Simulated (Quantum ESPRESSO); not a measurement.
# AlP: zone-centre modes as displacements

AlP in the hexagonal space group P6₃mc, a = 3.829 Å and c = 6.289 Å. The arrows show how the atoms move in two of the vibrations at the zone centre; half a period later all arrows turn round. Modes computed with LDA in Quantum ESPRESSO (a plane-wave cutoff of 490 eV and 9 × 9 × 4 k-points), at the computed lattice constants.

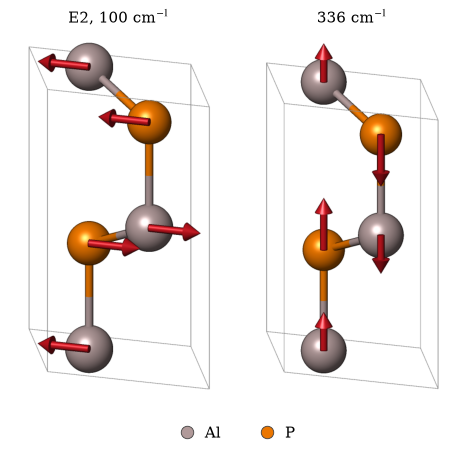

- The E2 mode at 100 cm⁻¹ is twofold, so the motion can also point elsewhere; in it P has 53 % of the kinetic energy.
- The mode at 336 cm⁻¹: P has 68 % of the kinetic energy.

AlP normally takes another structure (F4̄3m).

Wall times in the study that this comes from, which may hold more runs than are used here (LDA, AlP, 4 atoms, k-mesh 9×9×4, cutoff 36 Ry), on shared hosts:

| program | run | hardware | wall time |
| --- | --- | --- | --- |
| Quantum ESPRESSO's pw.x | SCF | 4 MPI ranks of Arm Neoverse V2 | 5 s |
| Quantum ESPRESSO's ph.x | phonons by linear response | 4 MPI ranks of Arm Neoverse V2 | 3.8 min |
| Quantum ESPRESSO's dynmat.x | zone-centre modes, IR and Raman | 1 thread of Arm Neoverse V2 | 0.53 s |

Each time is that of one step. Some steps read the files of earlier runs, which need not all be listed here.

[This study's Quantum ESPRESSO runs used a patched development version (8.0dev).]
